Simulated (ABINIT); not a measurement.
# AlN: crystal structure

AlN, cubic, space group F4̄3m (No. 216), with a = 4.406 Å. Cell and atoms were relaxed with PBE in ABINIT.

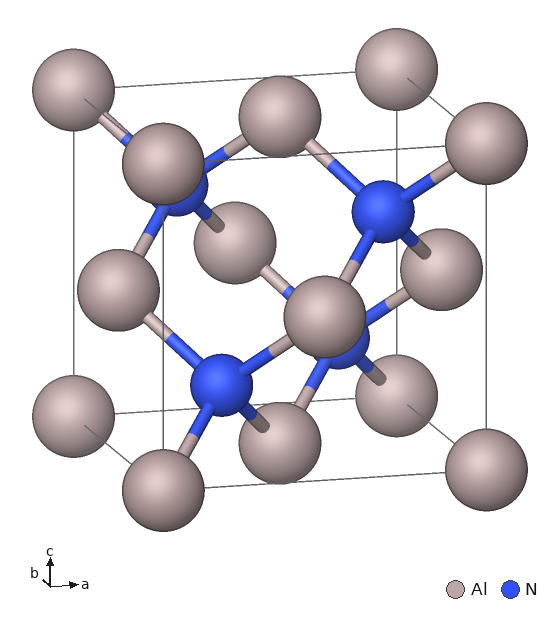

An atom on a face belongs half to this cell, one on an edge a quarter and one at a corner an eighth, since the neighbouring cells share it. That gives:

| element | place | drawn | share of each | atoms |
| --- | --- | --- | --- | --- |
| Al | at a corner | 8 | 1/8 | 1 |
| Al | on a face | 6 | 1/2 | 3 |
| N | inside | 4 | 1 | 4 |

So the cell holds 4 Al and 4 N, which is four formula units of AlN.

Its volume is 85.56 Å³ and the atoms in it weigh 163.95 u, so the density is 163.95 × 1.6605 / 85.56 = 3.18 g/cm³.

This is not the usual form of AlN, which has the space group P6₃mc.

Run time: 4.5 s on 4 MPI ranks of AMD EPYC 9R45 (Zen 5), shared host (ABINIT, relax cell and atoms, PBE, AlN, 2 atoms, k-mesh 6×6×6, cutoff 544.2 eV).
